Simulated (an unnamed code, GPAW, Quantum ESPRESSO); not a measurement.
# The valence band of ZrO2 as photoemission sees it, part 9 of 9

Wanted: projected DOS of ZrO2, weighted into photoemission and X-ray emission spectra, at several levels of theory.

What experiments report for this system:
- Band energy, valence band maximum below the Fermi level, linear extrapolation of XPS valence band edge: 1.53 eV (XPS valence band; pure t-ZrO2 powder with surface defects; linear extrapolation of XPS edge; defective, non-stoichiometric surface; Fermi level position depends on defects and charge compensation). “Insights Into the Sunlight-Driven Water Oxidation by Ce and Er-Doped ZrO2”, 2018, pmc:6113700.

unnamed code, Quantum ESPRESSO 7.5 and GPAW 26.7.0; DFT, PBE, plane-wave PAW, default files, scalar-relativistic (the session's first sound run).

So far, gap on the path (eV): step 2 (self-consistent run, DOS and bands, PBE) 4.01; step 3 (with spin–orbit coupling, PBE spin-orbit) 4.01; step 4 (with PBEsol) 3.95; step 9 (Quantum ESPRESSO: bands) 4.02; step 10 (GPAW, plane waves, PBE, GPAW) 4.01.

## 11. GPAW with atomic orbitals

This step: DFT, PBE, PAW datasets of GPAW, numerical atomic orbitals (LCAO), scalar-relativistic (GPAW 26.7.0).

An atomic-orbital basis pays off in large cells; this run shows what it costs in accuracy.

File run.py:

```python
import json
import numpy as np
from ase import Atoms
from ase.parallel import paropen
from gpaw import GPAW, PW, FermiDirac, Mixer, MixerDif, setup_paths

atoms = Atoms(['Zr', 'Zr', 'O', 'O', 'O', 'O'],
              cell=[[3.5961, 0.0, 0.0], [0.0, 3.5961, 0.0], [0.0, 0.0, 5.177]],
              scaled_positions=[[0.5, 0.5, 0.5], [0.0, 0.0, 0.0], [0.5, 0.0, 0.797], [0.5, 0.0, 0.297], [0.0, 0.5, 0.703], [0.0, 0.5, 0.203]],
              pbc=(True, True, True))
params = dict(mode='lcao',
              xc='PBE',
              kpts={'size': (8, 8, 6), 'gamma': True},
              occupations=FermiDirac(0.02),
              nbands=-16,
              maxiter=200,
              txt='gs.txt',
              basis='dzp',
              h=0.2)
atoms.calc = calc = GPAW(**params)
atoms.get_potential_energy()
ef = calc.get_fermi_level()
nk, ns = len(calc.get_ibz_k_points()), calc.get_number_of_spins()
out = dict(free=atoms.get_potential_energy(force_consistent=True), ef=ef, nel=calc.get_number_of_electrons(), cell=atoms.cell[:], frac=atoms.get_scaled_positions(wrap=False),
           eig=[[calc.get_eigenvalues(k, s) for k in range(nk)] for s in range(ns)], forces=atoms.get_forces(apply_constraint=False))
dense = calc.fixed_density(kpts={'size': (10, 10, 8), 'gamma': True}, txt='dos.txt')
out['eig_dense'] = [[dense.get_eigenvalues(k, s) for k in range(len(dense.get_ibz_k_points()))] for s in range(ns)]
dos = dense.dos(shift_fermi_level=False)
e = ef + np.arange(-36, 12, 0.05)
out['e'], out['dos'] = e - ef, dos.raw_dos(e, width=0.1)
kpts = [[0.0, 0.0, 0.0], [0.0, 0.05, 0.0], [0.0, 0.1, 0.0], [0.0, 0.15, 0.0], ..., [0.5, 0.5, 0.5]]  # list cut here
bands = calc.fixed_density(kpts=kpts, symmetry='off', txt='bands.txt')
out['band_e'] = [[bands.get_eigenvalues(k, s) for k in range(len(kpts))] for s in range(ns)]
with paropen('out.json', 'w') as f:
    json.dump(out, f, default=lambda a: a.tolist())
```

Run with:

```sh
OMP_NUM_THREADS=1 mpirun -n 4 gpaw python run.py > run.log
```

Numbers of over 12 decimals in the logs are rounded to 6 here.

Output:

```text
__  _  _
 | _ |_)|_||  |
 |__||  | ||/\| - 26.7.0

units:  Angstrom and eV
cores:  4
OpenMP: True

Versions:

Paths:

Git-hashes:

OMP_NUM_THREADS: 1

Environment variables:
  GPAW_CPUPY:          False
  GPAW_DEBUG:          False
  GPAW_MPI_BACKEND:    cgpaw
  GPAW_MPI_OPTIONS:    None
  GPAW_NO_C_EXTENSION: False
  GPAW_NO_GPU_MPI:     False
  GPAW_TRACE:          False
  GPAW_USE_GPUS:       False

Input parameters:
  mode=LCAO(),
  basis={'default': 'dzp'},
  h=0.2,
  kpts=MonkhorstPack(size=(8, 8, 6), gamma=True),
  maxiter=200,
  nbands=-16,
  occupations=Occupations(name='fermi-dirac', width=0.02, fixmagmom=False),
  xc=XC(name='PBE')
   .--------.
  /|        |
 * |        |
 |O| O      |
 | |   Zr   |
 | |        |
 |O.-O------.
 |/        /
 Zr-------*

Atoms  # Å, Bohr magnetons
|   | symbol |        x |        y |        z |    initial magnetic moments |
|---|--------|----------|----------|----------|-----------------------------|
| 0 |     Zr | 1.798050 | 1.798050 | 2.588500 | ( 0.0000,  0.0000,  0.0000) |
| 1 |     Zr | 0.000000 | 0.000000 | 0.000000 | ( 0.0000,  0.0000,  0.0000) |
| 2 |      O | 1.798050 | 0.000000 | 4.126069 | ( 0.0000,  0.0000,  0.0000) |
| 3 |      O | 1.798050 | 0.000000 | 1.537569 | ( 0.0000,  0.0000,  0.0000) |
| 4 |      O | 0.000000 | 1.798050 | 3.639431 | ( 0.0000,  0.0000,  0.0000) |
| 5 |      O | 0.000000 | 1.798050 | 1.050931 | ( 0.0000,  0.0000,  0.0000) |

Unit cell  # Å
| periodic |        x |        y |        z |  lengths |    angles |
|----------|----------|----------|----------|----------|-----------|
|      yes | 3.596100 | 0.000000 | 0.000000 | 3.596100 | 90.000000 |
|      yes | 0.000000 | 3.596100 | 0.000000 | 3.596100 | 90.000000 |
|      yes | 0.000000 | 0.000000 | 5.177000 | 5.177000 | 90.000000 |

Number of symmetries: 8
Symmetry operations  # r_c * U_cc + t_c -> r_c
|   | kind |            matrix            |
|---|------|------------------------------|
| 0 |  E   |  1, 0, 0,  0, 1, 0,  0, 0, 1 |
| 1 |  σ   |  1, 0, 0,  0,-1, 0,  0, 0, 1 |
| 2 |  C2  |  0, 1, 0,  1, 0, 0,  0, 0,-1 |
| 3 |  S4  |  0, 1, 0, -1, 0, 0,  0, 0,-1 |
| 4 |  S4  |  0,-1, 0,  1, 0, 0,  0, 0,-1 |
| 5 |  C2  |  0,-1, 0, -1, 0, 0,  0, 0,-1 |
| 6 |  σ   | -1, 0, 0,  0, 1, 0,  0, 0, 1 |
| 7 |  C2  | -1, 0, 0,  0,-1, 0,  0, 0, 1 |

BZ-sampling:
  Number of BZ points: 384
  Number of IBZ points: 60

  Monkhorst-Pack size: [8, 8, 6]
  Monkhorst-Pack shift: [0.0625, 0.0625, 0.083333]

K-points  # in reciprocal-cell coordinates
|     |                                coordinates |     weight |
|-----|--------------------------------------------|------------|
|   0 | (  0.00000000,   0.00000000,   0.00000000) | 0.00260417 |
|   1 | (  0.00000000,   0.00000000,   0.16666667) | 0.00520833 |
|   2 | (  0.00000000,   0.00000000,   0.33333333) | 0.00520833 |
|   3 | (  0.00000000,   0.00000000,   0.50000000) | 0.00260417 |
|   4 | (  0.12500000,   0.00000000,   0.00000000) | 0.01041667 |
|   5 | (  0.12500000,   0.00000000,   0.16666667) | 0.02083333 |
|   6 | (  0.12500000,   0.00000000,   0.33333333) | 0.02083333 |
|   7 | (  0.12500000,   0.00000000,   0.50000000) | 0.01041667 |
|   8 | (  0.12500000,   0.12500000,   0.00000000) | 0.01041667 |
|   9 | (  0.12500000,   0.12500000,   0.16666667) | 0.02083333 |
| ... |                                            |            |
|  59 | (  0.50000000,   0.50000000,   0.50000000) | 0.00260417 |

basis functions: 110
Spin-components: 1 (collinear spins)
Bands:           40
Projectors:      32
Spin-degeneracy: 2
Datatype:        <class 'complex'>

  Storage: CPU
  Wave functions: 4_224_000 bytes (1_056_000 per core)

Parallelization:
  kpt:    4
  domain: 1
  band:   1

Density:
  Valence electrons: 48.0
  Components: 1
  Grid points: [16 16 24]
  Charge: 0.0  # |e|

Potential:
  Grid points: [16 16 24]

species:
  Zr:
    name:    Zirconium
    Z:       40.0
    valence: 12
    core:    28
    charge:  0.0  # [|e|]
    file:    Zr.PBE.gz
    compensation charges:
      type: gauss
      rc: 0.40  # [Å]
      lmax: 2
    cutoffs:
      filter: 2.39  # [Å]
      core: 1.59  # [Å]
    projectors
    | kind |    occ | energy [eV] | rcut [Å] |
    |------|--------|-------------|----------|
    |   4s |  2.000 |     -54.478 |    1.323 |
    |   5s |  2.000 |      -4.438 |    1.323 |
    |   4p |  6.000 |     -32.467 |    1.334 |
    |   5p |  0.000 |      -1.470 |    1.334 |
    |   4d |  2.000 |      -3.600 |    1.244 |
    |    d |        |      23.611 |    1.244 |

    LCAO basis set for Zr:
      Name: dzp
      File: Zr.dzp.basis.gz
      Number of radial functions: 11
      Number of spherical harmonics: 29
        l=0, rc=3.8594 Bohr: 4s-sz confined orbital
        l=0, rc=10.2031 Bohr: 5s-sz confined orbital
        l=1, rc=4.4531 Bohr: 4p-sz confined orbital
        l=1, rc=13.3594 Bohr: 5p-sz confined orbital
        l=2, rc=7.9062 Bohr: 4d-sz confined orbital
        l=0, rc=2.2969 Bohr: 4s-dz split-valence wave
        l=0, rc=6.2344 Bohr: 5s-dz split-valence wave
        l=1, rc=2.7344 Bohr: 4p-dz split-valence wave
        l=1, rc=8.3594 Bohr: 5p-dz split-valence wave
        l=2, rc=4.6250 Bohr: 4d-dz split-valence wave
        l=1, rc=10.2031 Bohr: p-type Gaussian polarization
      Number of RI-basis functions 0

  O:
    name:    Oxygen
    Z:       8.0
    valence: 6
    core:    2
    charge:  0.0  # [|e|]
    file:    O.PBE.gz
    compensation charges:
      type: gauss
      rc: 0.21  # [Å]
      lmax: 2
    cutoffs:
      filter: 1.17  # [Å]
      core: 0.83  # [Å]
    projectors
    | kind |    occ | energy [eV] | rcut [Å] |
    |------|--------|-------------|----------|
    |   2s |  2.000 |     -23.961 |    0.688 |
    |   2p |  4.000 |      -9.029 |    0.598 |
    |    s |        |       3.251 |    0.688 |
    |    p |        |      18.182 |    0.598 |
    |    d |        |       0.000 |    0.619 |

    LCAO basis set for O:
      Name: dzp
      File: O.dzp.basis.gz
      Number of radial functions: 5
      Number of spherical harmonics: 13
        l=0, rc=4.3438 Bohr: 2s-sz confined orbital
        l=1, rc=5.3906 Bohr: 2p-sz confined orbital
        l=0, rc=2.2969 Bohr: 2s-dz split-valence wave
        l=1, rc=2.8906 Bohr: 2p-dz split-valence wave
        l=2, rc=5.3906 Bohr: d-type Gaussian polarization
      Number of RI-basis functions 0

Reference energy: -203950.551675  # eV

eigensolver:
  <gpaw.new.lcao.eigensolver.LCAOEigensolver object at 0xc3955d64560>
density mixing:
  MSR1-Mixer
  Pratt-step length: 0.05
  Maximum mixing coefficient: 0.75
  Old densities: 10
[...]
| 3 |  S4  |  0, 1, 0, -1, 0, 0,  0, 0,-1 |
| 4 |  S4  |  0,-1, 0,  1, 0, 0,  0, 0,-1 |
| 5 |  C2  |  0,-1, 0, -1, 0, 0,  0, 0,-1 |
| 6 |  σ   | -1, 0, 0,  0, 1, 0,  0, 0, 1 |
| 7 |  C2  | -1, 0, 0,  0,-1, 0,  0, 0, 1 |

BZ-sampling:
  Number of BZ points: 384
  Number of IBZ points: 60

  Monkhorst-Pack size: [8, 8, 6]
  Monkhorst-Pack shift: [0.0625, 0.0625, 0.083333]

K-points  # in reciprocal-cell coordinates
|     |                                coordinates |     weight |
|-----|--------------------------------------------|------------|
|   0 | (  0.00000000,   0.00000000,   0.00000000) | 0.00260417 |
|   1 | (  0.00000000,   0.00000000,   0.16666667) | 0.00520833 |
|   2 | (  0.00000000,   0.00000000,   0.33333333) | 0.00520833 |
|   3 | (  0.00000000,   0.00000000,   0.50000000) | 0.00260417 |
|   4 | (  0.12500000,   0.00000000,   0.00000000) | 0.01041667 |
|   5 | (  0.12500000,   0.00000000,   0.16666667) | 0.02083333 |
|   6 | (  0.12500000,   0.00000000,   0.33333333) | 0.02083333 |
|   7 | (  0.12500000,   0.00000000,   0.50000000) | 0.01041667 |
|   8 | (  0.12500000,   0.12500000,   0.00000000) | 0.01041667 |
|   9 | (  0.12500000,   0.12500000,   0.16666667) | 0.02083333 |
| ... |                                            |            |
|  59 | (  0.50000000,   0.50000000,   0.50000000) | 0.00260417 |

basis functions: 110
Spin-components: 1 (collinear spins)
Bands:           40
Projectors:      32
Spin-degeneracy: 2
Datatype:        <class 'complex'>

  Storage: CPU
  Wave functions: 4_224_000 bytes (1_056_000 per core)

Parallelization:
  kpt:    4
  domain: 1
  band:   1

Density:
  Valence electrons: 48.0
  Components: 1
  Grid points: [16 16 24]
  Charge: 0.0  # |e|

Potential:
  Grid points: [16 16 24]

species:
  Zr:
    name:    Zirconium
    Z:       40.0
    valence: 12
    core:    28
    charge:  0.0  # [|e|]
    file:    Zr.PBE.gz
    compensation charges:
      type: gauss
      rc: 0.40  # [Å]
      lmax: 2
    cutoffs:
      filter: 2.39  # [Å]
      core: 1.59  # [Å]
    projectors
    | kind |    occ | energy [eV] | rcut [Å] |
    |------|--------|-------------|----------|
    |   4s |  2.000 |     -54.478 |    1.323 |
    |   5s |  2.000 |      -4.438 |    1.323 |
    |   4p |  6.000 |     -32.467 |    1.334 |
    |   5p |  0.000 |      -1.470 |    1.334 |
    |   4d |  2.000 |      -3.600 |    1.244 |
    |    d |        |      23.611 |    1.244 |

    LCAO basis set for Zr:
      Name: dzp
      File: Zr.dzp.basis.gz
      Number of radial functions: 11
      Number of spherical harmonics: 29
        l=0, rc=3.8594 Bohr: 4s-sz confined orbital
        l=0, rc=10.2031 Bohr: 5s-sz confined orbital
        l=1, rc=4.4531 Bohr: 4p-sz confined orbital
        l=1, rc=13.3594 Bohr: 5p-sz confined orbital
        l=2, rc=7.9062 Bohr: 4d-sz confined orbital
        l=0, rc=2.2969 Bohr: 4s-dz split-valence wave
        l=0, rc=6.2344 Bohr: 5s-dz split-valence wave
        l=1, rc=2.7344 Bohr: 4p-dz split-valence wave
        l=1, rc=8.3594 Bohr: 5p-dz split-valence wave
        l=2, rc=4.6250 Bohr: 4d-dz split-valence wave
        l=1, rc=10.2031 Bohr: p-type Gaussian polarization
      Number of RI-basis functions 0

  O:
    name:    Oxygen
    Z:       8.0
    valence: 6
    core:    2
    charge:  0.0  # [|e|]
    file:    O.PBE.gz
    compensation charges:
      type: gauss
      rc: 0.21  # [Å]
      lmax: 2
    cutoffs:
      filter: 1.17  # [Å]
      core: 0.83  # [Å]
    projectors
    | kind |    occ | energy [eV] | rcut [Å] |
    |------|--------|-------------|----------|
    |   2s |  2.000 |     -23.961 |    0.688 |
    |   2p |  4.000 |      -9.029 |    0.598 |
    |    s |        |       3.251 |    0.688 |
    |    p |        |      18.182 |    0.598 |
    |    d |        |       0.000 |    0.619 |

    LCAO basis set for O:
      Name: dzp
      File: O.dzp.basis.gz
      Number of radial functions: 5
      Number of spherical harmonics: 13
        l=0, rc=4.3438 Bohr: 2s-sz confined orbital
        l=1, rc=5.3906 Bohr: 2p-sz confined orbital
        l=0, rc=2.2969 Bohr: 2s-dz split-valence wave
        l=1, rc=2.8906 Bohr: 2p-dz split-valence wave
        l=2, rc=5.3906 Bohr: d-type Gaussian polarization
      Number of RI-basis functions 0

Reference energy: -203950.551675  # eV

eigensolver:
  <gpaw.new.lcao.eigensolver.LCAOEigensolver object at 0xc3955f46360>
density mixing:
  MSR1-Mixer
  Pratt-step length: 0.05
  Maximum mixing coefficient: 0.75
  Old densities: 10
  SVD Regularization: 0.005
  Good broyden scale: 1.0
  Trust region scale: 1.0
  Backstep threshold: 4.0
  History deletion threshold: 6.0
  Fourier metric: weight=20.0, sigma=0.015

occupation numbers:
  Fermi-Dirac:
    width: 0.0200  # eV

FastPoissonSolver using
    Stencil: 6*3+1=19 point O(h^6) finite-difference Laplacian
    FFT axes: [np.int64(0), np.int64(1), np.int64(2)]
    FST axes: []

xc functional:
  name: PBE with 2 nearest neighbor stencil
interpolation: tri-quintic # 5. degree polynomial

convergence criteria:
- Maximum [total energy] change in last 3 cyles: 0.0005 eV / valence electron
- Maximum integral of absolute [dens]ity change: 0.0001 electrons / valence electron
- Maximum integral of absolute [eigenst]ate change: 4e-08 eV^2 / valence electron
maximum number of iterations: 200

SCF iterations
|iter     |      energy | eigst |  dens |
|---------|-------------|-------|-------|
|iter:   1|  -57.259906 |      c|       |
|iter:   2|  -55.777132 |      c| -0.89 |
|iter:   3|  -52.133149 |      c| -0.95 |
|iter:   4|  -52.106616 |      c| -1.56 |
|iter:   5|  -52.119002 |      c| -1.81 |
|iter:   6|  -52.117300c|      c| -2.73 |
|iter:   7|  -52.117298c|      c| -3.53 |
|iter:   8|  -52.117298c|      c| -4.13c|

Converged in 8 steps
Energy contributions relative to reference atoms: (reference = -203950.551675)

Energy contributions:
  Kinetic:          61.702998
  Coulomb:         -66.669390
  Zero:              2.021601
  External:          0.000000
  Xc:              -49.172507
  Entropy:          -0.000000
  Spinorbit:         0.000000
  ----------------------------
  Free energy:     -52.117298
  Extrapolated:    -52.117298

dipole moment: (-33.326426, -33.326426, -18.902142)  # |e|*Ang

Fermi level: 8.669
Eigenvalues  # (at kpt = [0.000, 0.000, 0.000])
| band index |      eig [eV] | occ [0-2] |
|------------|---------------|-----------|
|          0 |       -40.150 |     2.000 |
|        ... |               |           |
|         16 |         4.958 |     2.000 |
|         17 |         4.958 |     2.000 |
|         18 |         6.149 |     2.000 |
|         19 |         6.149 |     2.000 |
|         20 |         6.926 |     2.000 |
|         21 |         7.362 |     2.000 |
|         22 |         7.392 |     2.000 |
|         23 |         7.392 |     2.000 |
|         24 |        11.331 |     0.000 |
|         25 |        11.905 |     0.000 |
|         26 |        12.486 |     0.000 |
|         27 |        12.588 |     0.000 |
|         28 |        13.978 |     0.000 |
|         29 |        14.403 |     0.000 |
|         30 |        15.366 |     0.000 |
|         31 |        15.366 |     0.000 |
|        ... |               |           |
|         39 |        23.033 |     0.000 |

Gap: 3.851 eV
Transition (v -> c):
  (s=0, k=59, n=23, [0.50, 0.50, 0.50]) -> (s=0, k=0, n=24, [0.00, 0.00, 0.00])
Direct/indirect transitions are different
Direct gap: 3.939 eV
Transition at: (s=0, k=0, n=23, [0.00, 0.00, 0.00])

Forces  # eV/Ang
|       x |       y |        z |
|---------|---------|----------|
| 0.00000 | 0.00000 |  0.00000 |  # Zr   0
| 0.00000 | 0.00000 |  0.00000 |  # Zr   1
| 0.00000 | 0.00000 | -0.00971 |  # O    2
| 0.00000 | 0.00000 | -0.00971 |  # O    3
| 0.00000 | 0.00000 |  0.00971 |  # O    4
| 0.00000 | 0.00000 |  0.00971 |  # O    5

```

This step gave:

* free energy: -52.1173 eV
* Fermi energy: 8.669 eV
* gap on the path: 3.851 eV
* least direct gap on the path: 3.939 eV
* gap from the DOS mesh: 3.851 eV

The electronic bands at the labelled points (eV, zero at the valence-band maximum; v1 is the highest filled band, c1 the lowest empty one):

| point | v4 | v3 | v2 | v1 | c1 | c2 | c3 | c4 |
| --- | --- | --- | --- | --- | --- | --- | --- | --- |
| Γ | -0.55 | -0.12 | -0.09 | -0.09 | 3.85 | 4.42 | 5.01 | 5.11 |
| X | -1.47 | -1.47 | -0.14 | -0.14 | 4.31 | 4.31 | 5.26 | 5.26 |
| M | -0.88 | -0.88 | -0.28 | -0.28 | 4.99 | 4.99 | 5.21 | 5.21 |
| Γ | -0.55 | -0.12 | -0.09 | -0.09 | 3.85 | 4.42 | 5.01 | 5.11 |
| Z | -0.51 | -0.51 | 0.00 | 0.00 | 4.42 | 4.42 | 5.04 | 5.04 |
| R | -1.29 | -1.29 | -0.91 | -0.91 | 4.41 | 4.41 | 4.67 | 4.67 |
| A | -1.43 | -1.43 | 0.00 | 0.00 | 5.02 | 5.02 | 5.50 | 5.50 |
| Z | -0.51 | -0.51 | 0.00 | 0.00 | 4.42 | 4.42 | 5.04 | 5.04 |
| jump to X | -1.47 | -1.47 | -0.14 | -0.14 | 4.31 | 4.31 | 5.26 | 5.26 |
| R | -1.29 | -1.29 | -0.91 | -0.91 | 4.41 | 4.41 | 4.67 | 4.67 |
| jump to M | -0.88 | -0.88 | -0.28 | -0.28 | 4.99 | 4.99 | 5.21 | 5.21 |
| A | -1.43 | -1.43 | 0.00 | 0.00 | 5.02 | 5.02 | 5.50 | 5.50 |

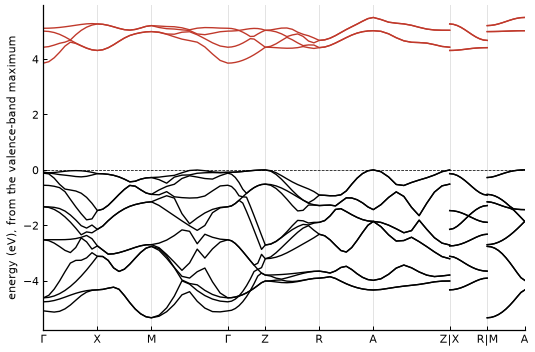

Electronic bands along the path; lines of filled and empty bands in two colours.

The DOS has structure finer than the step of the table below, so its rows give means over 2 eV, whole bins alone (the curve runs from -18.9 to 7.94 eV). Peaks (eV: height): -15.9: 12.0, -4.2: 7.88, -3.5: 6.60, -1.0: 7.85, -0.3: 6.55, 5.0: 10.9, 6.4: 5.26.

Table of DOS by E, zero at the valence-band maximum; means over each step:

| E (eV) | DOS (states/eV/cell) |
| --- | --- |
| -16 | 3.82 |
| -14 | 0 |
| -12 | 0 |
| -10 | 0 |
| -8 | 0 |
| -6 | 0.0859 |
| -4 | 4.46 |
| -2 | 4.43 |
| 0 | 3.02 |
| 2 | 0 |
| 4 | 2.65 |
| 6 | 2.89 |

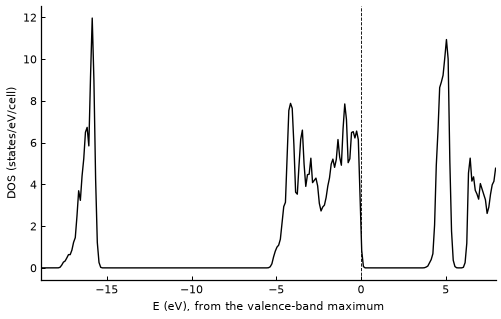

DOS against E.

## 12. The programs side by side

Same cell, functional and SCF mesh; potentials, basis and cutoffs are each program's own. Levels count from each run's own zero. The LCAO run uses a double-zeta polarised basis, which isn't converged: its levels can miss those of plane waves by tenths of an eV or more, filled ones included.

| quantity | unnamed code | QE | GPAW | GPAW LCAO |
| --- | --- | --- | --- | --- |
| gap on the path (eV) | 4.01 | 4.02 | 4.01 | 3.85 |

## 13. Summary of results

```yaml
least_gap_on_the_mesh_and_the_path: 4.01 eV
strongest_listed_peak_within_13_ev_of_the_zero_at_1486p7_ev: 4.1 eV binding, mostly Zr 4d
strongest_listed_peak_within_13_ev_of_the_zero_at_21p2_ev: 0.9 eV binding, mostly O 2p
zr_4d_centre_of_the_filled_part: -5.58 eV (2.2 states an atom)
pbe_12_s_on_4_threads: gap 4.01 eV, highest Al Kα peak within 13 eV at 4.1 eV (Zr 4d)
spin_orbit_64_s_on_4_threads: gap 4.01 eV, highest Al Kα peak within 13 eV at 4.1 eV (Zr 4d)
pbesol_5p4_s_on_4_threads: gap 3.95 eV, highest Al Kα peak within 13 eV at 4.1 eV (Zr 4d)
coarse_dos_2p3_s_on_4_threads: gap 4.02 eV on a coarse mesh, an upper bound, highest Al Kα peak within 13 eV at 4.1 eV (Zr 4d)
qe: gap 4.02 eV, highest Al Kα peak within 13 eV at 4.0 eV (Zr 4d)
```

In words: ZrO2 is an insulator or semiconductor at the base level (gap 4.01 eV), and its valence spectrum changes with photon energy as the shells' cross sections do. At 21.2 eV the valence spectrum has its highest listed peaks within 10.8 eV at 0.9 eV (O 2p) and 4.0 eV (O 2p). At 1486.7 eV the valence spectrum has its highest listed peaks within 13 eV at 1.0 eV (Zr 4d) and 4.1 eV (Zr 4d), and the deeper Zr 4p line at 25.6 eV is higher still (without the spin–orbit splitting that a measurement shows). The shell named is the one with most of the intensity, cross sections included, not always the one with most states there. With spin-orbit coupling on, the gap on the path stays within 0.02 eV. With PBEsol, the gap on the path moves from 4.01 to 3.95 eV. With coarser mesh for the DOS, the gap stays within 0.02 eV. The plane-wave programs agree on the gap on the path to 0.01 eV. No difference from the measured values is worked out, since they weren't matched one to one with these outputs. At 21.2 eV the area is led by O 2p (76 %), at 5414.7 eV by Zr 4p (82 %), a shell that the model's window at 21.2 eV leaves out. These are Kohn–Sham levels; self-energy shifts and satellites are missing. Each run has its own recipe for the spectra (widths, photon energies, in some runs the light), so peak heights and places can differ between runs for that reason too. Semilocal Kohn–Sham gaps are too small as a rule.

[Logs are printed without paths, hosts, clocks, repeated set-up lines and the standing remarks that a program may print on its own settings, such as how far it seeks lower states.]

[Hosts, paths, dates, database ids (printed as entryN), source tags and the programs' standing remarks are cut or masked in the printed files.]

[Maps of the electrostatic potential energy from the unnamed code leave out the sawtooth potential of an applied field or a dipole correction, so their vacuum need not be flat; work functions include it.]

[Peak lists hold at most the 14 tallest peaks of each spectrum; further lines can be left out.]
